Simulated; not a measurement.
**How little is enough? Convergence of the optics of TlCl**

Which mesh, basis and number of bands does the spectrum of TlCl need?

Method: DFT, PBE, plane-wave PAW, default files, scalar-relativistic, independent-particle optical response without local fields.

The database entry behind the starting cell differs from later determinations by our own check (0.1 to 0.3 % short, probably kX units), so it need not match the best structure at ambient conditions.

## 1. Starting point

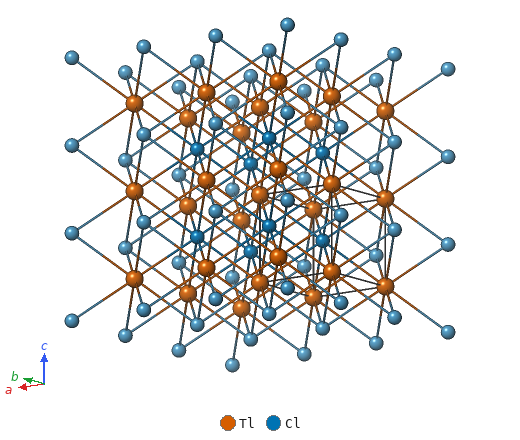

The cell as given, from a free direction (thallium orange, chlorine blue). 2×2×2 cells are drawn. Some periodic images of atoms are drawn too.

Structure file:

```cif
data_structure
_symmetry_space_group_name_H-M 'P 1'
_symmetry_Int_Tables_number 1
_cell_length_a 3.8340
_cell_length_b 3.8340
_cell_length_c 3.8340
_cell_angle_alpha 90.000
_cell_angle_beta 90.000
_cell_angle_gamma 90.000
_cell_volume 56.36
loop_
_atom_site_label
_atom_site_type_symbol
_atom_site_fract_x
_atom_site_fract_y
_atom_site_fract_z
_atom_site_occupancy
Tl1 Tl 0.00000 0.00000 0.00000 1
Cl2 Cl 0.50000 0.50000 0.50000 1
```

## 2. Ground state and bands

The self-consistent density comes first; it also tells whether there is a gap, which decides the occupations and the need for a Drude term.

input.yaml

```yaml
crystal:
  lattice:
    - [3.834, 0.0, 0.0]
    - [0.0, 3.834, 0.0]
    - [0.0, 0.0, 3.834]
  atoms:
    - { symbol: Tl, position: [0.0, 0.0, 0.0] }
    - { symbol: Cl, position: [0.5, 0.5, 0.5] }
kpoints:
  mp_grid: { grid: [6, 6, 6] }
  band_path:
    path:
      - [[0.0, 0.0, 0.0], [0.0, 0.5, 0.0], [0.5, 0.5, 0.0], [0.0, 0.0, 0.0], [0.5, 0.5, 0.5], [0.0, 0.5, 0.0]]
      - [[0.5, 0.5, 0.0], [0.5, 0.5, 0.5]]
    npoints: 8
scf:
  occupations: { method: fermi_dirac, width: 0.05 }
  n_extra_bands: 6
hamiltonian:
  xc: pbe
  pseudopotentials: { kind: paw }
output:
  forces: true
  stress: true
  populations: true
  write_bands: true
```

Started as:

```console
dft run input.yaml --threads 4 --pin off --max-ram 8192MiB --backend cpu --events-out ev --progress --plain --runs-dir out
```

The log of the run:

```text
[...]
Crystal: 2 atoms, lattice volume = 56.358 Å³
Basis set: ecut = 420 eV, 1141 PW (Γ), exchange–correlation on 54×54×54 points (8 copies of the dense FFT grid, shifted against one another)
Bands: 16, of which v1, the nominal top of the filled ones, is band 10 counted from 1 (9 counted from 0)
[...]
Space group: Pm-3m (ITA 221), of the structure as read, at distance tolerance 3.8e-5 Å
k-points: 20 of 216
[...]
preconditioner: auto → none  [insulator: Δε(μ)=2.064 eV  Ē_g=15.278 eV  σ=0.050 eV  W_gap=1.00  n_scr=6 (ndim 8)  ℏωp=22.1 eV  f_vac=0.000  D(μ)=0.00/eV (n_scr^D=0)  ε∞_Penn≈3.1]
[...]
SCF 1 converged in 8 iterations: F = -12525.598256 eV  dr2 = 8.15e-9
[...]
SCF converged after 8 iterations
Free energy (F): -12525.598256 eV
[...]
Fermi energy:    6.254455 eV
[...]
```

The job ended after 0.64 s (4 threads of Arm Neoverse V2, shared host; peak memory 0.3 GiB).

There is a gap, 2.07 eV on the path, so no carriers' term is needed. The cell is left with a pressure of 1.3 GPa, as it stands unrelaxed at this level.

## 3. Spectrum

The spectrum is a sum over vertical transitions between filled and empty bands at the fixed density, so many empty bands are needed.

input.yaml, the sections that differ from step 2:

```yaml
kpoints:
  mp_grid: { grid: [6, 6, 6] }
scf:
  occupations: { method: fixed }
output:
  optics:
    e_range: [0, 15]
    de: 0.05
    sigma: 0.15
    nscf_kmesh: { grid: [10, 10, 10] }
    bands: { spectra_wanted_up_to: 15 }
# crystal, hamiltonian: as in step 2
```

The log of the run:

```text
[...]
Crystal: 2 atoms, lattice volume = 56.358 Å³
Basis set: ecut = 420 eV, 1141 PW (Γ)
Bands: 14, of which v1, the nominal top of the filled ones, is band 10 counted from 1 (9 counted from 0)
[...]
k-points: 20 of 216
[...]
SCF 1 converged in 10 iterations: F = -12525.598258 eV  dr2 = 8.59e-12
[...]
SCF converged after 10 iterations
Free energy (F): -12525.598258 eV
[...]
Fermi energy:    5.217028 eV
[...]
(head of the table of spectra)
# eps_inf(xx yy zz) = 5.874480 5.874480 5.874480
# eps_inf_bands = all
# eps_inf_summed_bands(xx yy zz) = 5.763758 5.763758 5.763758
# eps_inf_completed(xx yy zz) = 5.874480 5.874480 5.874480
# k_sum = mesh_cells
# eps2_relative_error = 0.0013
# eps_inf_relative_error = 0.0038
# f_sum_n_eff(xx yy zz) = 14.499594 14.499594 14.499594 of n_electrons = 20.000000
# f_sum_n_eff_momentum_only(xx yy zz) = 13.231118 13.231118 13.231118
# n_bands = 30
# n_bands_set_by = photon_energy
# valid_up_to_ev = 24.298801
# evaluated_top_ev = 41.950000
# all_electron_strengths = true
# band_completion = completed
# lanczos_steps = 7
# wanted_up_to_ev = 15.000000
# change_inside_cells = 0.0003 (estimated)
```

Run time: 4.9 s. Hardware: 4 threads; peak memory 0.57 GiB; 17 s of CPU time.

The Im ε, any direction has structure finer than the step of the table below, so its rows give means over 1 eV, whole bins alone (the curve runs from 0 to 15 eV). Peaks (eV: height): 5.1: 13.9, 10.4: 3.11.

Table of Im ε, any direction by photon energy; means over each step:

```csv
photon energy (eV),"Im ε, any direction"
1,0
2,0.281
3,1.47
4,3.98
5,11.3
6,6.96
7,3.82
8,3.73
9,1.43
10,2.50
11,1.85
12,1.10
13,1.77
14,1.84
```

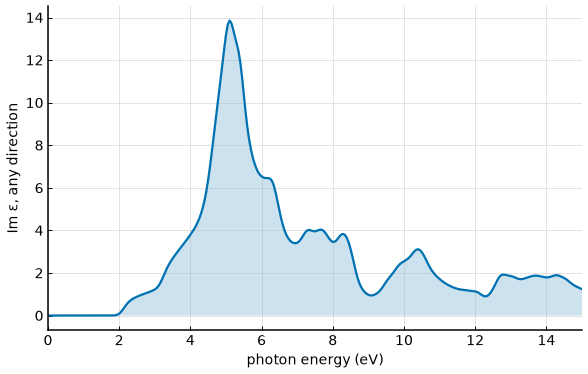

Im ε, any direction against photon energy.

## 4. K-mesh of the sum at mesh points

A plain sum over mesh points converges slowly, because sharp features of the joint density of states are sampled at few places.

input.yaml, as its differences from that of step 3:

```diff
@@ -20,3 +20,4 @@
     sigma: 0.15
-    nscf_kmesh: { grid: [10, 10, 10] }
+    nscf_kmesh: { grid: [4, 4, 4] }
+    kdotp_interpolation: "off"
     bands: { spectra_wanted_up_to: 15 }
```

The other runs of the series differ from it in this setting alone.

```csv
k-mesh of the sum at mesh points,"electronic dielectric constant ε∞, mean over x, y and z (by symmetry where fewer were run)",against the last (%),curve against the last (%),time,memory (GiB)
4×4×4,6.469,+10.11,67.4,1.3 s,0.29
5×5×5,5.79,-1.45,41.5,1.4 s,0.29
6×6×6,5.956,+1.38,36.1,1.6 s,0.31
9×9×9,5.87,-0.10,18.8,2.1 s,0.33
11×11×11,5.874,-0.03,13.2,2.7 s,0.37
15×15×15,5.876,+0.00,0.0,4.6 s,0.47
```

The curve's departure is the area between Im ε of a run and of the last, over the area under the last, as far as both reach. Times are for 4 threads of Arm Neoverse V2, shared host.

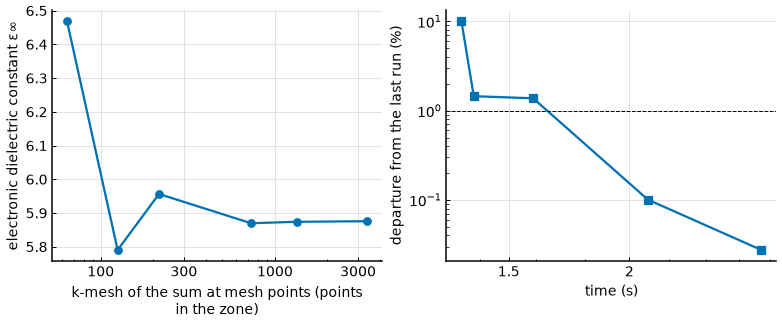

The result against the k-mesh of the sum at mesh points, and its departure from the last run against time; the dashed line marks 1 %.

The Im ε has structure finer than the step of the table below, so its rows give means over 1 eV, whole bins alone (the curve runs from 0 to 15 eV). Peaks (eV: height): 4×4×4 2.0: 8.47, 3.2: 7.30, 4.6: 26.2, 5.3: 25.8, 6.5: 11.9, 8.3: 7.78, 9.4: 5.47; 9×9×9 2.8: 2.78, 5.0: 14.7, 5.4: 14.5, 6.0: 7.94, 7.8: 4.74, 10.4: 3.06; 15×15×15 3.9: 4.94, 4.9: 12.7, 10.3: 3.05.

The runs together. Table of Im ε by photon energy; means over each step:

```csv
photon energy (eV),4×4×4,9×9×9,15×15×15
1,0,0,0
2,2.32,0.202,0.321
3,1.98,1.59,1.47
4,1.89,4.40,3.76
5,14.0,11.0,11.4
6,5.42,6.75,6.97
7,3.40,3.96,3.84
8,4.70,3.61,3.75
9,1.57,1.48,1.45
10,2.38,2.46,2.48
11,1.27,1.88,1.85
12,1.50,1.14,1.13
13,1.88,1.70,1.75
14,1.52,1.83,1.84
```

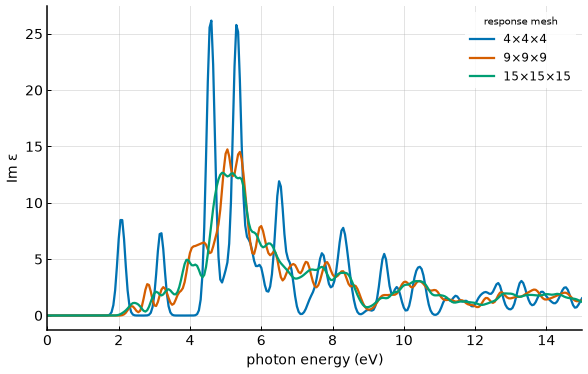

Im ε against photon energy.

From 9×9×9 on, the result stays within 1 % of the last run, at 45 % of its time. The curve still moves by 13 % between the last two runs.

## 5. K-mesh with k·p interpolation

Interpolation inside the mesh's cells should converge on much coarser meshes.

input.yaml, as its differences from that of step 4:

```diff
@@ -21,3 +21,2 @@
     nscf_kmesh: { grid: [4, 4, 4] }
-    kdotp_interpolation: "off"
     bands: { spectra_wanted_up_to: 15 }
```

The other runs of the series differ from it in this setting alone.

```csv
k-mesh with k·p interpolation,"electronic dielectric constant ε∞, mean over x, y and z (by symmetry where fewer were run)",against the last (%),main peak (eV),curve against the last (%),time,memory (GiB)
4×4×4,5.875,+0.00,5.11,0.1,1.9 s,0.42
6×6×6,5.875,-0.00,5.11,0.0,2.9 s,0.44
10×10×10,5.874,-0.01,5.11,0.1,4.9 s,0.57
12×12×12,5.875,+0.00,5.11,0.0,6.3 s,0.65
```

Times are for 4 threads of Arm Neoverse V2, shared host.

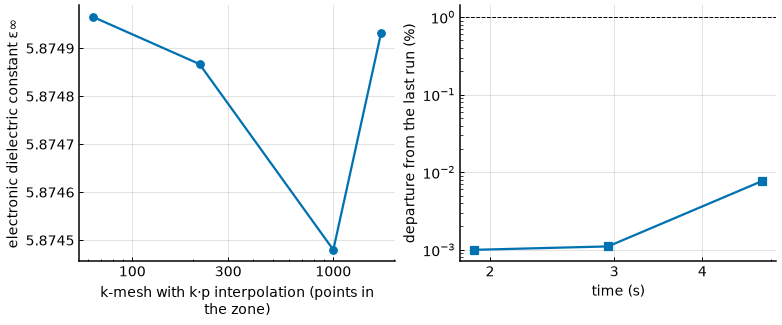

The result against the k-mesh with k·p interpolation, and its departure from the last run against time; the dashed line marks 1 %.

The Im ε has structure finer than the step of the table below, so its rows give means over 1 eV, whole bins alone (the curve runs from 0 to 15 eV). Peaks (eV: height): 4×4×4 5.1: 13.8, 10.4: 3.11; 10×10×10 5.1: 13.9, 10.4: 3.11; 12×12×12 5.1: 13.9, 10.4: 3.11.

The runs together. Im ε against photon energy; means over each step:

```csv
photon energy (eV),4×4×4,10×10×10,12×12×12
1,0,0,0
2,0.282,0.281,0.281
3,1.47,1.47,1.47
4,3.98,3.98,3.99
5,11.3,11.3,11.3
6,6.96,6.96,6.96
7,3.82,3.82,3.82
8,3.73,3.73,3.73
9,1.43,1.43,1.43
10,2.50,2.50,2.50
11,1.85,1.85,1.85
12,1.10,1.10,1.10
13,1.77,1.77,1.77
14,1.84,1.84,1.84
```

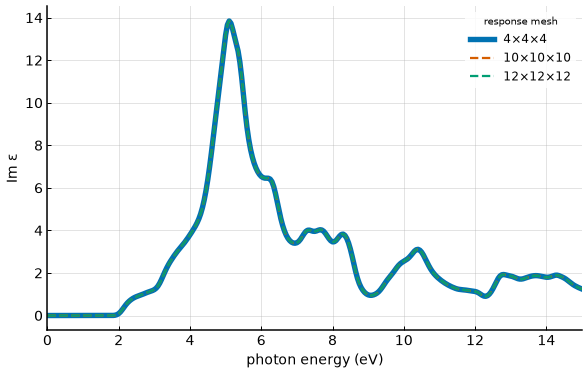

Im ε against photon energy.

Even the cheapest run, 4×4×4, lies within 1 % of the last. The whole curve is within 5 % from 4×4×4 on.

## 6. Number of bands

Each empty band adds transitions at higher energy and a little to the static response.

input.yaml, as its differences from that of step 5:

```diff
@@ -20,3 +20,3 @@
     sigma: 0.15
-    nscf_kmesh: { grid: [4, 4, 4] }
-    bands: { spectra_wanted_up_to: 15 }
+    nscf_kmesh: { grid: [10, 10, 10] }
+    bands: { spectra_wanted_up_to: 6 }
```

The other runs of the series differ from it in this setting alone.

```csv
number of bands,ε∞ from the summed bands alone,against the last (%),main peak (eV),time,memory (GiB)
18 bands,5.583,-4.77,5.11,3.8 s,0.47
23 bands,5.691,-2.94,5.11,4.6 s,0.54
30 bands,5.764,-1.70,5.11,4.9 s,0.57
45 bands,5.831,-0.55,5.11,5.5 s,0.63
70 bands,5.863,+0.00,5.11,7.2 s,0.72
```

Times are for 4 threads of Arm Neoverse V2, shared host.

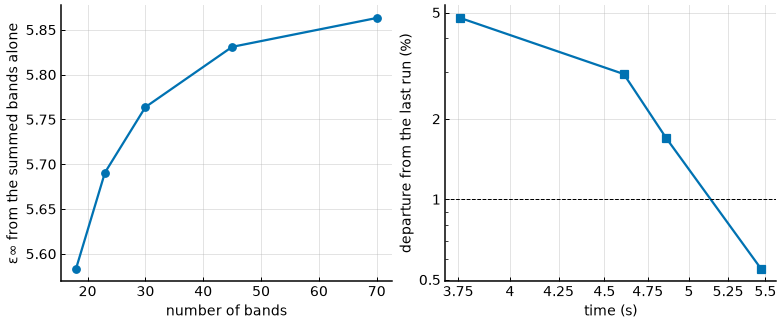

The result against the number of bands, and its departure from the last run against time; the dashed line marks 1 %.

The runs together. Table of Im ε, 18 bands = 30 bands = 70 bands by photon energy; read off at these points:

```csv
photon energy (eV),"Im ε, 18 bands = 30 bands = 70 bands"
1.750,2.7e-4
2.000,0.0902
2.250,0.605
2.500,0.887
2.750,1.05
3.000,1.23
3.250,1.88
3.500,2.68
3.750,3.23
4.000,3.80
4.250,4.56
4.500,6.39
4.750,9.75
5.000,13.2
5.100,13.9
5.250,13.1
5.500,10.4
5.750,7.44
6.000,6.53
```

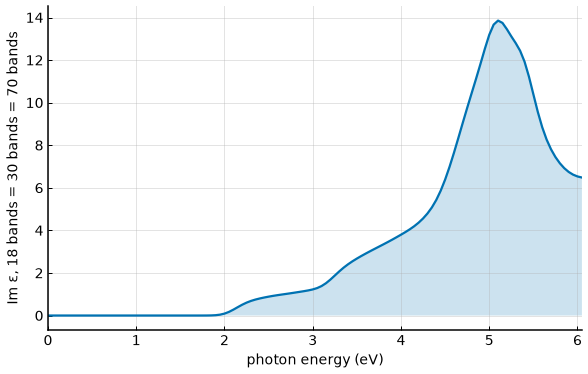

Im ε, 18 bands = 30 bands = 70 bands against photon energy.

From 45 bands on, the result stays within 1 % of the last run, at 76 % of its time. With the program's estimate for the higher bands added, the runs give 5.874 to 5.876, so the estimate removes most of this error.

## 7. Basis size

The basis has to describe filled and empty states alike.

input.yaml, as its differences from that of step 6:

```diff
@@ -15,2 +15,4 @@
   pseudopotentials: { kind: paw }
+basis:
+  ecutwfc: 230.0
 output:
@@ -21,2 +23,2 @@
     nscf_kmesh: { grid: [10, 10, 10] }
-    bands: { spectra_wanted_up_to: 6 }
+    bands: { spectra_wanted_up_to: 15 }
```

The other runs of the series differ from it in this setting alone.

```csv
basis size,"electronic dielectric constant ε∞, mean over x, y and z (by symmetry where fewer were run)",against the last (%),main peak (eV),curve against the last (%),time,memory (GiB)
230 eV,5.781,-1.59,5.17,5.1,2.8 s,0.53
290 eV,5.865,-0.17,5.11,0.6,3.4 s,0.54
360 eV,5.875,-0.00,5.11,0.1,3.9 s,0.56
420 eV,5.874,-0.00,5.11,0.0,4.9 s,0.57
520 eV,5.875,+0.00,5.11,0.0,6 s,0.6
670 eV,5.875,+0.00,5.11,0.0,8.4 s,0.66
```

Times are for 4 threads of Arm Neoverse V2, shared host.

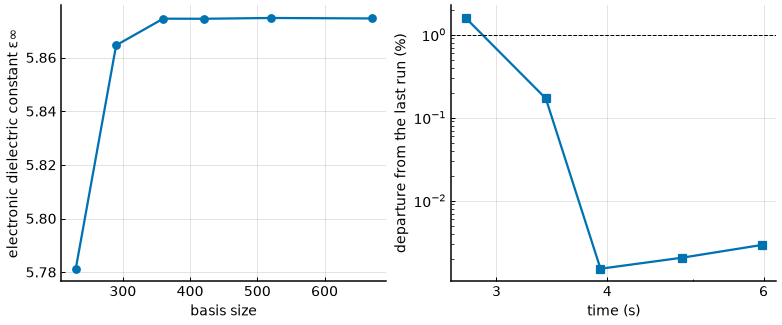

The result against the basis size, and its departure from the last run against time; the dashed line marks 1 %.

From 290 eV on, the result stays within 1 % of the last run, at 41 % of its time. The whole curve is within 5 % from 290 eV on.

## 8. K-mesh of the static perturbation run

This series holds local fields and the functional's kernel, unlike the sums above. Perturbation theory needs no empty bands, but the field response converges with the mesh more slowly than the energy.

input.yaml, the sections that differ from step 7:

```yaml
kpoints:
  mp_grid: { grid: [3, 3, 3] }
dielectric:
  field_mesh: kpoints
# crystal, scf, hamiltonian: as in step 7
# basis: removed
# output: removed
```

The other runs of the series differ from it in this setting alone.

```csv
k-mesh of the static perturbation run,"electronic dielectric constant ε∞, mean over x, y and z (by symmetry where fewer were run)",against the last (%),time,memory (GiB)
3×3×3,5.211,-1.94,0.65 s,0.31
4×4×4,5.177,-2.59,1.1 s,0.33
6×6×6,5.291,-0.43,2 s,0.37
8×8×8,5.314,+0.00,3.7 s,0.45
```

Times are for 4 threads of Arm Neoverse V2, shared host.

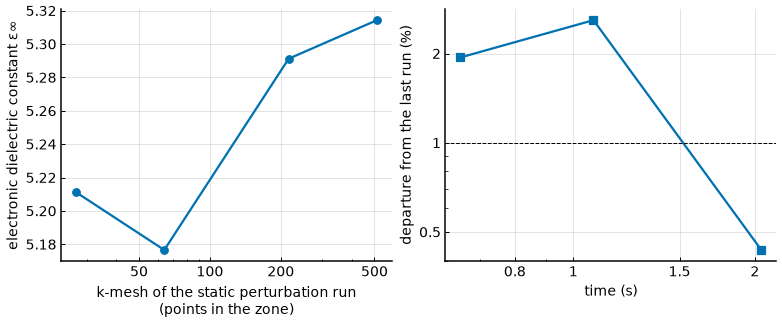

The result against the k-mesh of the static perturbation run, and its departure from the last run against time; the dashed line marks 1 %.

From 6×6×6 on, the result stays within 1 % of the last run, at 56 % of its time.

## 9. Results

| Quantity | Value |
| --- | --- |
| k-mesh of the sum at mesh points | 9×9×9 (5.870, 2.1 s) |
| k-mesh with k·p interpolation | 4×4×4 (5.875, 1.9 s) |
| number of bands | 45 bands (5.831, 5.5 s) |
| basis size | 290 eV (5.865, 3.4 s) |
| k-mesh of the static perturbation run | 6×6×6 (5.291, 2 s) |

**Reading.** Settings that hold the static response within 1 %: k-mesh of the sum at mesh points: 9×9×9; number of bands (summed bands alone): 45 bands; k-mesh of the static perturbation run: 6×6×6; basis size: 290 eV; k-mesh with k·p interpolation: 4×4×4. The static response is most sensitive to the k-mesh of the sum at mesh points, where the cheapest run is off by 10.1 %. For the whole curve within 5 %: k-mesh with k·p interpolation: 4×4×4; basis size: 290 eV. Converging each setting alone doesn't prove that they hold together. Convergence concerns the numerics only. In the base spectrum excitons and phonon-assisted transitions are missing, and so are local fields; PBE gaps are as a rule too small, which pulls the onset down and ε∞ up, while the missing spin-orbit coupling works the other way with such heavy atoms. In the base run ε includes the program's bounded estimate of what the bands above those summed add. Spin-orbit coupling is left out although heavy atoms are present.

[Logs are printed without paths, hosts, clocks, repeated set-up lines and the standing remarks that a program may print on its own settings, such as how far it seeks lower states.]

[Hosts, paths, dates, database ids (printed as entryN), source tags and the programs' standing remarks are cut or masked in the printed files.]
